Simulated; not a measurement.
# Te4Pt3: relaxation and properties, part 2 of 4

The task, for Te4Pt3: find the equilibrium cell and see whether it has a gap, which orbitals make up the states near it and how charge is shared.

DFT LDA, scalar-relativistic, plane waves, PAW. Earlier steps stand in the parts before.

## Step 3: Rough relaxation on the coarse mesh

File input.yaml:

```yaml
crystal:
  lattice:
    - [1.994, 1.1512364368, 11.7966666667]
    - [-1.994, 1.1512364368, 11.7966666667]
    - [0.0, -2.3024728735, 11.7966666667]
  atoms:
    - { symbol: Te, position: [0.443, 0.443, 0.443] }
    - { symbol: Te, position: [0.557, 0.557, 0.557] }
    - { symbol: Te, position: [0.295, 0.295, 0.295] }
    - { symbol: Te, position: [0.705, 0.705, 0.705] }
    - { symbol: Pt, position: [0.0, 0.0, 0.0] }
    - { symbol: Pt, position: [0.146, 0.146, 0.146] }
    - { symbol: Pt, position: [0.854, 0.854, 0.854] }
basis:
  ecutwfc: 420
kpoints:
  mp_grid: { grid: [6, 6, 6] }
hamiltonian:
  xc: lda
scf:
  occupations: { method: gaussian, width: 0.1 }
output:
  forces: true
  stress: true
  eigenvalues: true
relax:
  adjacent_minimum: "off"
  f_tol: 0.05
  max_steps: 80
  cell: { stress_tol: 0.5 }
```

The run is started by

```sh
$ dft run input.yaml --threads 2 --pin off --max-ram 5120MiB --backend cpu --events-out ev --progress --plain --runs-dir out
```

What it wrote:

```text
Warning: RAYON_NUM_THREADS=2 ignored (pool sized by the plan → 2); use --threads N
basis.fft_grid_basis auto: the FFT boxes are laid along the combinations [[1, 0, -1], [0, 1, -1], [0, 0, 1]] of the cell's own vectors, 3.988, 3.988 and 12.019 Å long. The dense box has 27×27×81 points. Along the cell's own vectors, as sized, it would have 81×81×81, 9.00 times as many. Of the 12 symmetry operations that the crystal satisfies within crystal.symmetry.tolerance (time reversal apart; of a slab, those that keep its plane) the dense box along the cell's own vectors carries 12, and the one as laid loses 8 of those. basis.fft_grid_basis: typed keeps the cell's own vectors: state it where this run's energies or levels are differenced outside the engine with another run's, or held beside a run that keeps those vectors.
Engine: dft, x86_64-unknown-linux-gnu
Pseudopotentials: kind: paw
Pseudopotential: Te, paw, valence charge 16, recommended cutoff 420 eV (normal), Te.paw
Pseudopotential: Pt, paw, valence charge 18, recommended cutoff 420 eV (normal), Pt.paw
Functional definition: SPW92
  exchange = slater_x
  correlation = pw_c
Crystal: 7 atoms, lattice volume = 162.480 Å³
Basis set: ecut = 420 eV, 3183 PW (Γ), FFT grids on a1−a3, a2−a3, a3
Bands: 71, of which v1, the nominal top of the filled ones, is band 59 counted from 1 (58 counted from 0)
Symmetry: 12 space group operations
Space group: R-3m (ITA 166), of the structure as read, at distance tolerance 5.5e-5 Å
k-points: 32 of 216
Non-local potential: Te, projectors of the file, l = 0: 2, l = 1: 2, l = 2: 2, l = 3: 2
Non-local potential: Pt, projectors of the file, l = 0: 3, l = 1: 2, l = 2: 2, l = 3: 1
PAW form: soft (Blöchl's): semilocal exchange-correlation on the pseudo side does not see the compensation charge
PAW frozen core: Te, regenerated for the run's functional, and the local potential with it (the file was generated under x = pbe(κ = 0.804, μ = 0.2195149727645171), c = pbe(β = 0.06672455060314922))
PAW frozen core: Pt, regenerated for the run's functional, and the local potential with it (the file was generated under x = pbe(κ = 0.804, μ = 0.2195149727645171), c = pbe(β = 0.06672455060314922))
PAW one-centre angular grid: Te, 590 points (default); XC on 64 Gauss nodes
PAW one-centre angular grid: Pt, 590 points (default); XC on 64 Gauss nodes
Initial density: superposition of atomic densities (neutral atoms: chi_scale 0, normalization atom), corrected by the library's trained network
Initial wavefunctions: pseudopotential atomic-orbital guess
Functional: x = slater, c = lda
SCF iter   1: F=—  HF=-64046.399590 eV  |F-HF|=—  |Δ(HF+E_count)|=         —  Δρ=6.09e-3  dr2=6.88e-2  ethr=1.77e-3  ⟨swp⟩=6.2  Hψ=8529  notcnv=0  defer=16
preconditioner: auto → LDOS  [metal: Δε(μ)=0.070 eV  Ē_g=8.767 eV  σ=0.100 eV  W_gap=0.35  n_scr=50 (ndim 8)  ℏωp=21.4 eV  f_vac=0.013  D(μ)=2.32/eV (n_scr^D=6)  β→1.0]
SCF iter   2: F=—  HF=-64046.395072 eV  |F-HF|=—  |Δ(HF+E_count)|=   4.52e-3  Δρ=3.52e-3  dr2=3.36e-2  ethr=5.83e-5  ⟨swp⟩=2.0  Hψ=4333  notcnv=0  defer=166
SCF iter   3: F=—  HF=-64046.384912 eV  |F-HF|=—  |Δ(HF+E_count)|=   1.02e-2  Δρ=1.18e-3  dr2=3.28e-3  ethr=2.85e-5  ⟨swp⟩=2.0  Hψ=3765  notcnv=0  defer=166
SCF iter   4: F=—  HF=-64046.383906 eV  |F-HF|=—  |Δ(HF+E_count)|=   1.01e-3  Δρ=1.79e-4  dr2=8.54e-5  ethr=2.78e-6  ⟨swp⟩=2.0  Hψ=3590  notcnv=0  defer=166
SCF iter   5: F=—  HF=-64046.383883 eV  |F-HF|=—  |Δ(HF+E_count)|=   2.23e-5  Δρ=6.11e-5  dr2=6.99e-6  ethr=7.24e-8  ⟨swp⟩=2.0  Hψ=3602  notcnv=0  defer=162
SCF iter   6: F=—  HF=-64046.383882 eV  |F-HF|=—  |Δ(HF+E_count)|=   9.26e-7  Δρ=1.33e-5  dr2=2.67e-7  ethr=5.92e-9  ⟨swp⟩=2.0  Hψ=3849  notcnv=0  defer=162
SCF iter   7: F=-64046.383883 eV  HF=-64046.383883 eV  |F-HF|=9.46e-9  |Δ(HF+E_count)|=   3.77e-8  Δρ=3.80e-6  dr2=2.55e-8  ethr=8.47e-11  ⟨swp⟩=10.3  Hψ=10100  notcnv=0
SCF 1 converged in 7 iterations: F = -64046.383883 eV  dr2 = 2.55e-8
relax step   1: F+E_penalty+E_count = -64046.38388250 eV  Δ(F+E_penalty+E_count) = +0.000e0 eV  max|allowed force component| = 8.853e-1 eV/Å  Δτ_max = 0.0000 Å  P = -3.504 GPa  Ω = 162.480 Å³  (7 SCF iters, dr2 threshold 1.00e-7 eV, accepted)
Crystal: 7 atoms, lattice volume = 155.861 Å³
Basis set: ecut = 420 eV, 3063 PW (Γ), FFT grids on a1−a3, a2−a3, a3
Initial density: handed on by an earlier stage of this run
Initial wavefunctions: those handed on with the density
iter 1 solved again at ethr=1.03e-4 eV; its pass at ethr=3.10e-3 eV (dr2=1.22e-1 eV) is discarded
SCF iter   1: F=—  HF=-64046.299985 eV  |F-HF|=—  |Δ(HF+E_count)|=         —  Δρ=8.66e-3  dr2=1.25e-1  ethr=1.03e-4  ⟨swp⟩=2.1  Hψ=10872  notcnv=0
preconditioner: auto → LDOS  [metal: Δε(μ)=0.092 eV  Ē_g=9.237 eV  σ=0.100 eV  W_gap=0.41  n_scr=50 (ndim 8)  ℏωp=21.9 eV  f_vac=0.012  D(μ)=1.74/eV (n_scr^D=4)  β→1.0]
SCF iter   2: F=—  HF=-64046.305626 eV  |F-HF|=—  |Δ(HF+E_count)|=   5.64e-3  Δρ=6.15e-3  dr2=1.32e-1  ethr=1.03e-4  ⟨swp⟩=2.2  Hψ=4286  notcnv=0
SCF iter   3: F=—  HF=-64046.279209 eV  |F-HF|=—  |Δ(HF+E_count)|=   2.64e-2  Δρ=2.00e-3  dr2=9.58e-3  ethr=1.03e-4  ⟨swp⟩=2.0  Hψ=3424  notcnv=0  defer=29
SCF iter   4: F=—  HF=-64046.277490 eV  |F-HF|=—  |Δ(HF+E_count)|=   1.72e-3  Δρ=4.14e-4  dr2=3.75e-4  ethr=8.12e-6  ⟨swp⟩=2.0  Hψ=4093  notcnv=0  defer=29
SCF iter   5: F=—  HF=-64046.277430 eV  |F-HF|=—  |Δ(HF+E_count)|=   5.94e-5  Δρ=7.43e-5  dr2=5.39e-6  ethr=3.18e-7  ⟨swp⟩=2.0  Hψ=2822  notcnv=0  defer=29
SCF iter   6: F=—  HF=-64046.277430 eV  |F-HF|=—  |Δ(HF+E_count)|=   8.46e-8  Δρ=2.37e-5  dr2=8.13e-7  ethr=5.93e-10  ⟨swp⟩=9.8  Hψ=11592  notcnv=0
SCF iter   7: F=-64046.277430 eV  HF=-64046.277430 eV  |F-HF|=6.14e-9  |Δ(HF+E_count)|=   1.08e-7  Δρ=6.19e-6  dr2=2.86e-8  ethr=5.93e-10  ⟨swp⟩=4.3  Hψ=7317  notcnv=0
SCF 2 converged in 7 iterations: F = -64046.277430 eV  dr2 = 2.86e-8
relax step   2: F+E_penalty+E_count = -64046.27743023 eV  Δ(F+E_penalty+E_count) = +1.065e-1 eV  max|allowed force component| = 1.338e0 eV/Å  Δτ_max = 0.1947 Å  P = +6.329 GPa  Ω = 155.861 Å³  energy of the carried Pulay correction = +1.930e-3 eV  (7 SCF iters, dr2 threshold 7.00e-7 eV, rejected (line search))
Crystal: 7 atoms, lattice volume = 158.564 Å³
Basis set: ecut = 420 eV, 3117 PW (Γ), FFT grids on a1−a3, a2−a3, a3
iter 1 solved again at ethr=3.91e-5 eV; its pass at ethr=3.10e-3 eV (dr2=4.61e-2 eV) is discarded
SCF iter   1: F=—  HF=-64046.497457 eV  |F-HF|=—  |Δ(HF+E_count)|=         —  Δρ=6.26e-3  dr2=4.94e-2  ethr=3.91e-5  ⟨swp⟩=1.9  Hψ=10780  notcnv=0
preconditioner: auto → Kerker (q_TF=auto, 2.597 Å⁻¹)  [metal: Δε(μ)=0.058 eV  Ē_g=8.982 eV  σ=0.100 eV  W_gap=0.32  n_scr=50 (ndim 8)  ℏωp=21.7 eV  f_vac=0.010  D(μ)=2.35/eV (n_scr^D=6)]
SCF iter   2: F=—  HF=-64046.491136 eV  |F-HF|=—  |Δ(HF+E_count)|=   6.32e-3  Δρ=3.46e-3  dr2=2.00e-2  ethr=3.91e-5  ⟨swp⟩=1.0  Hψ=2272  notcnv=0
SCF iter   3: F=—  HF=-64046.488475 eV  |F-HF|=—  |Δ(HF+E_count)|=   2.66e-3  Δρ=7.12e-4  dr2=3.11e-3  ethr=1.70e-5  ⟨swp⟩=2.0  Hψ=2755  notcnv=0
SCF iter   4: F=—  HF=-64046.488199 eV  |F-HF|=—  |Δ(HF+E_count)|=   2.77e-4  Δρ=2.99e-4  dr2=1.16e-3  ethr=2.64e-6  ⟨swp⟩=1.1  Hψ=2280  notcnv=0
SCF iter   5: F=—  HF=-64046.488080 eV  |F-HF|=—  |Δ(HF+E_count)|=   1.19e-4  Δρ=1.15e-4  dr2=6.90e-5  ethr=9.86e-7  ⟨swp⟩=1.1  Hψ=2276  notcnv=0
SCF iter   6: F=—  HF=-64046.488057 eV  |F-HF|=—  |Δ(HF+E_count)|=   2.22e-5  Δρ=6.62e-5  dr2=3.07e-5  ethr=5.85e-8  ⟨swp⟩=2.0  Hψ=2934  notcnv=0
SCF iter   7: F=—  HF=-64046.488060 eV  |F-HF|=—  |Δ(HF+E_count)|=   2.81e-6  Δρ=2.24e-5  dr2=1.44e-6  ethr=2.60e-8  ⟨swp⟩=1.0  Hψ=2272  notcnv=0
SCF iter   8: F=—  HF=-64046.488057 eV  |F-HF|=—  |Δ(HF+E_count)|=   3.20e-6  Δρ=6.52e-6  dr2=2.58e-7  ethr=1.22e-9  ⟨swp⟩=2.1  Hψ=3028  notcnv=0
SCF iter   9: F=—  HF=-64046.488057 eV  |F-HF|=—  |Δ(HF+E_count)|=   2.57e-8  Δρ=2.49e-6  dr2=1.08e-8  ethr=2.18e-10  ⟨swp⟩=2.7  Hψ=3650  notcnv=0
SCF iter  10: F=-64046.488057 eV  HF=-64046.488057 eV  |F-HF|=1.23e-9  |Δ(HF+E_count)|=  3.64e-11  Δρ=7.37e-7  dr2=1.84e-9  ethr=5.93e-12  ⟨swp⟩=5.1  Hψ=7711  notcnv=0
SCF 3 converged in 10 iterations: F = -64046.488057 eV  dr2 = 1.84e-9
relax step   3: F+E_penalty+E_count = -64046.48805697 eV  Δ(F+E_penalty+E_count) = -1.042e-1 eV  max|allowed force component| = 1.850e-1 eV/Å  Δτ_max = 0.0589 Å  P = -0.082 GPa  Ω = 158.564 Å³  energy of the carried Pulay correction = +1.132e-3 eV  (10 SCF iters, accepted)
[... 9 lines left out ...]
relax step   4: F+E_penalty+E_count = -64046.49085277 eV  Δ(F+E_penalty+E_count) = -2.796e-3 eV  max|allowed force component| = 1.298e-1 eV/Å  Δτ_max = 0.0101 Å  P = -0.161 GPa  Ω = 159.103 Å³  energy of the carried Pulay correction = +9.747e-4 eV  (4 SCF iters, dr2 threshold 7.00e-7 eV, accepted)
[... 9 lines left out ...]
relax step   5: F+E_penalty+E_count = -64046.49273515 eV  Δ(F+E_penalty+E_count) = -1.882e-3 eV  max|allowed force component| = 7.660e-3 eV/Å  Δτ_max = 0.0162 Å  P = -0.025 GPa  Ω = 159.524 Å³  energy of the carried Pulay correction = +8.522e-4 eV  (5 SCF iters, dr2 threshold 7.00e-7 eV, accepted)
Initial wavefunctions: pseudopotential atomic-orbital guess (no wavefunctions were taken with the density)
iter 1 solved again at ethr=1.17e-7 eV; its pass at ethr=3.10e-3 eV (dr2=1.38e-4 eV) is discarded
SCF iter   1: F=—  HF=-64046.491884 eV  |F-HF|=—  |Δ(HF+E_count)|=         —  Δρ=2.81e-5  dr2=2.34e-7  ethr=1.17e-7  ⟨swp⟩=4.0  Hψ=14448  notcnv=0
preconditioner: auto → LDOS  [metal: Δε(μ)=0.049 eV  Ē_g=8.976 eV  σ=0.100 eV  W_gap=0.27  n_scr=50 (ndim 8)  ℏωp=21.6 eV  f_vac=0.011  D(μ)=2.11/eV (n_scr^D=4)  β→1.0]
SCF iter   2: F=—  HF=-64046.491885 eV  |F-HF|=—  |Δ(HF+E_count)|=   1.34e-6  Δρ=9.46e-6  dr2=2.01e-7  ethr=1.99e-10  ⟨swp⟩=2.4  Hψ=4184  notcnv=0
SCF iter   3: F=—  HF=-64046.491885 eV  |F-HF|=—  |Δ(HF+E_count)|=   5.90e-8  Δρ=4.96e-6  dr2=6.46e-8  ethr=1.71e-10  ⟨swp⟩=2.0  Hψ=3764  notcnv=0
SCF iter   4: F=-64046.491885 eV  HF=-64046.491885 eV  |F-HF|=1.27e-9  |Δ(HF+E_count)|=   1.20e-8  Δρ=7.69e-7  dr2=1.06e-9  ethr=5.93e-12  ⟨swp⟩=5.5  Hψ=10180  notcnv=0
SCF 6 converged in 4 iterations: F = -64046.491885 eV  dr2 = 1.06e-9
relax step   6: F+E_penalty+E_count = -64046.49188503 eV  Δ(F+E_penalty+E_count) = +8.501e-4 eV  max|allowed force component| = 7.677e-3 eV/Å  Δτ_max = 0.0000 Å  P = -0.024 GPa  Ω = 159.524 Å³  stress off target by 6.70e-2 GPa  SCF on the basis re-selected at this cell (its energy is not comparable with the rows above)  (4 SCF iters)
basis re-selected at this cell: Δ(F+E_penalty+E_count) = +8.501e-4 eV, ΔP = +0.002 GPa vs the last step (what re-selecting the basis moved, of the pressure what is left beyond the Pulay correction that the steps carried, after the strain that the cell walked since its last selection, with what the two solves' SCF thresholds leave and, on support functions, any second-order correction that the steps lacked; it is no measure of the basis error at this ecutwfc). The dense FFT grid was sized anew with the basis: this SCF ran on 27×27×80 points, the steps before it on 27×27×81, so part of this shift can come from that change (see relax.cell in the input reference). This SCF's stress stands 6.70e-2 GPa from its target on what of the cell is left free (relax.cell.stress_tol is 5.00e-1 GPa) and its largest allowed force component is 7.68e-3 eV/Å (relax.f_tol is 5.00e-2 eV/Å): within both
SCF converged after 4 iterations
Free energy (F): -64046.491885 eV
Harris-Foulkes:  -64046.491885 eV  (|F-HF|=1.27e-9)
Internal energy: -64046.481313 eV  (E = F + TS)
E sigma→0 (E₀):  -64046.486599 eV
Entropy (-TS):   -0.010572 eV (-1.510 meV/atom)
Fermi energy:    14.379000 eV
--- Per-component energies (eV) ---
  E_band       = -1603.573873
  E_kinetic    = 2652.998913
  E_local      = -11495.324050  (includes V_loc(G=0)·N_el)
  E_nonlocal   = -599.052463
  E_hartree    = 5795.976445
  E_xc         = -1281.905725
  E_vxc        = -1334.701496  (∫ρ·V_xc dr)
  E_paw        = -45575.692805  (= ΣΔE_a)
  E_vpaw       = -2419.445410  (= ΣTr[D̂ρ^β])
  E_aug_tail   = -0.000263  (compensation charges beyond the density's cutoff)
  E_ewald      = -13547.587619
  E_core_change = 4.106253  (= ΣΔE_core)
  E_smearing   = -0.010572  (= −TS)
  E_closure    = -0.000000  (closes the sum)
  Σ components = -64046.491885   (vs F -64046.491885, Δ=0.00e0)
--- Forces (eV/Å), atoms counted from 1 ---
  atom   1  Te    -0.00000000     0.00000000     0.00220756
  atom   2  Te     0.00000000    -0.00000000    -0.00220756
  atom   3  Te    -0.00000000    -0.00000000    -0.00767706
  atom   4  Te     0.00000000     0.00000000     0.00767706
  atom   5  Pt     0.00000000     0.00000000     0.00000000
  atom   6  Pt     0.00000000    -0.00000000    -0.00627535
  atom   7  Pt    -0.00000000     0.00000000     0.00627535
  max |Σ_I F_I| component: 8.67e-19 eV/Å
--- Stress (GPa, compression-positive) ---
       -0.066998       0.000000       0.000000
        0.000000      -0.066998       0.000000
        0.000000       0.000000       0.062787
  P = ⅓ Tr σ = -0.0237 GPa (-0.237 kbar)
--- Band table (eV; the first three rows and the last of 32) ---
  k-point 0: bands = ["-84.8235", "-84.1981", "-84.1739", "-38.9867", "-38.9867", "-38.9021", "-38.4622", "-38.4622", "-38.3155", "-38.3155", "-38.2664", "-38.1632", "-22.9070", "-22.9070", "-22.9061", "-22.9061", "-22.8909", "-22.8909", "-22.8891", "-22.8891", "-22.8850", "-22.8850", "-22.8813", "-22.8811", "-22.8793", "-22.8793", "-22.8792", "-22.8792", "-22.8778", "-22.8745", "-22.8734", "-22.8734", "0.4534", "1.4061", "1.5505", "3.2164", "7.4524", "8.6926", "8.6926", "8.7538", "8.7538", "9.3543", "9.3543", "9.3807", "9.7126", "10.6263", "10.6263", "11.2518", "11.2518", "12.3219", "12.4339", "12.4339", "12.5562", "12.6599", "13.7763", "13.7763", "15.0321", "15.0321", "15.6556", "16.4439", "16.4439", "16.6856", "16.6856", "16.6924", "17.7535", "19.2333", "19.3474", "20.0688", "20.3127", "20.3127", "20.8681"]
  k-point 1: bands = ["-84.8235", "-84.1967", "-84.1753", "-38.9877", "-38.9870", "-38.9021", "-38.4666", "-38.4618", "-38.3427", "-38.3116", "-38.2407", "-38.1637", "-22.9068", "-22.9064", "-22.9064", "-22.9056", "-22.8909", "-22.8907", "-22.8898", "-22.8882", "-22.8858", "-22.8841", "-22.8815", "-22.8807", "-22.8796", "-22.8791", "-22.8790", "-22.8789", "-22.8766", "-22.8740", "-22.8734", "-22.8729", "0.7579", "1.6298", "1.7704", "3.1779", "7.7377", "8.4355", "8.6918", "8.7857", "8.8549", "9.0965", "9.5859", "9.7254", "9.8413", "10.2513", "10.4893", "10.9090", "10.9633", "11.5388", "12.2009", "12.3777", "12.6286", "12.9025", "13.4290", "13.4536", "13.6677", "14.5366", "14.9237", "15.5701", "15.7137", "16.2840", "16.9833", "17.3646", "18.3280", "19.3303", "19.7940", "20.2367", "20.3665", "20.5130", "21.0833"]
  k-point 2: bands = ["-84.8235", "-84.1929", "-84.1790", "-38.9897", "-38.9876", "-38.9019", "-38.4748", "-38.4596", "-38.3772", "-38.3043", "-38.2082", "-38.1670", "-22.9067", "-22.9066", "-22.9051", "-22.9046", "-22.8930", "-22.8899", "-22.8897", "-22.8874", "-22.8863", "-22.8834", "-22.8823", "-22.8820", "-22.8788", "-22.8786", "-22.8779", "-22.8766", "-22.8750", "-22.8737", "-22.8720", "-22.8719", "1.5456", "2.1509", "2.2732", "3.0430", "7.8202", "8.0168", "8.3837", "8.7410", "9.0007", "9.1045", "9.5487", "10.0246", "10.3178", "10.3597", "10.4714", "10.5269", "10.6737", "11.0749", "11.5548", "11.9677", "12.0301", "12.3446", "12.5274", "12.5369", "13.0137", "13.2151", "13.7339", "14.9169", "15.7416", "15.8876", "16.4472", "17.2482", "18.2066", "18.7832", "19.2503", "19.4454", "21.5024", "21.7612", "21.9076"]
  k-point 31: bands = ["-84.8235", "-84.1981", "-84.1739", "-38.9867", "-38.9867", "-38.9022", "-38.4622", "-38.4622", "-38.3155", "-38.3155", "-38.2665", "-38.1632", "-22.9071", "-22.9071", "-22.9060", "-22.9060", "-22.8910", "-22.8910", "-22.8890", "-22.8890", "-22.8850", "-22.8850", "-22.8815", "-22.8809", "-22.8798", "-22.8798", "-22.8788", "-22.8788", "-22.8778", "-22.8745", "-22.8734", "-22.8734", "0.5380", "0.9862", "2.1002", "2.9346", "8.1846", "8.3475", "8.7081", "8.7081", "8.7356", "8.7356", "9.3583", "9.3583", "9.9481", "10.6248", "10.6248", "11.2547", "11.2547", "12.0115", "12.4258", "12.4258", "12.6111", "13.7032", "13.7570", "13.7570", "14.5113", "15.2440", "15.2440", "15.8911", "15.8911", "17.1192", "17.1192", "17.3941", "17.7590", "18.6057", "20.0484", "20.1058", "20.1058", "20.1093", "20.9575"]
--- Relaxed structure (5 steps of the walk, 4 accepted, 1 SCFs on fresh bases) ---
  F+E_penalty+E_count = -64046.49188503 eV   max|allowed force component| = 7.677e-3 eV/Å   (the final SCF, on the basis selected at the relaxed cell)
  cell:  # Å, volume = 159.5238 Å³
    - [1.986573535762536, 1.146948765653973, 11.66878325564092]
    - [-1.986573535762536, 1.146948765653973, 11.66878325564092]
    - [2.7088301963280503e-35, -2.293897531258489, 11.668783255645781]
  atoms:
    - { symbol: Te, position: [0.4454049524379976, 0.4454049524379976, 0.4454049524379976] }
    - { symbol: Te, position: [0.5545950475620025, 0.5545950475620025, 0.5545950475620025] }
    - { symbol: Te, position: [0.2945875946684762, 0.2945875946684762, 0.2945875946684762] }
    - { symbol: Te, position: [0.7054124053315238, 0.7054124053315238, 0.7054124053315238] }
    - { symbol: Pt, position: [-1.7506190972793164e-20, -1.7506190972793164e-20, -1.7506190975693982e-20] }
    - { symbol: Pt, position: [0.14630235270286185, 0.14630235270286185, 0.14630235270286185] }
    - { symbol: Pt, position: [0.853697647297138, 0.853697647297138, 0.8536976472971382] }
```

Run time: 43 s. Hardware: 2 threads of Intel Xeon Platinum 8488C (Sapphire Rapids), shared host; peak memory 0.68 GiB.

The steps of the relaxation:

```
step  energy from step 1 (eV/cell)  largest force component (eV/Å)  pressure (GPa)  volume (Å³)
   1                        0.0000                          0.8853           -3.50       162.48
   2                        0.1065                          1.3383            6.33       155.86
   3                       -0.1042                          0.1850           -0.08       158.56
   4                       -0.1070                          0.1298           -0.16       159.10
   5                       -0.1089                          0.0077           -0.03       159.52
   6                       -0.1080                          0.0077           -0.02       159.52
```

Step 1 is the start. Step 6 repeats the geometry before it on a plane-wave basis chosen anew for that cell, so its energy need not be comparable with the rows above. Step 2 was tried and not accepted.

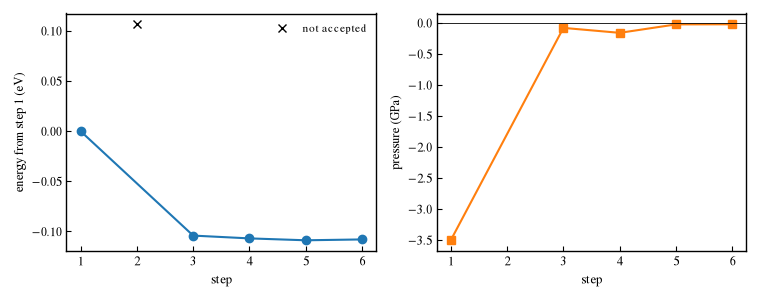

Energy and pressure along the relaxation.

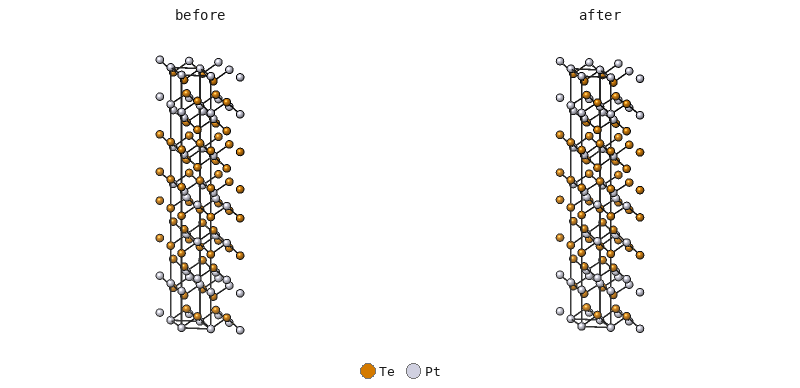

The structure before (left) and after (right) the relaxation, drawn at the same scale.

Lengths and angles in the start's conventional setting:

|  | before | after | change |
| --- | --- | --- | --- |
| a (Å) | 3.988 | 3.973 | -0.4 % |
| b (Å) | 3.988 | 3.973 | -0.4 % |
| c (Å) | 35.390 | 35.006 | -1.1 % |
| volume (Å³/atom) | 23.21 | 22.79 | -1.8 % |
| shortest distance (Å) | 2.637 | 2.588 | -1.9 % |
| space group (0.01 Å) | R-3m | R-3m | same |

Forces and stress were held to the start's 12 operations: a distortion of lower symmetry was not tested.

(Part 2 of 4 ends here.)
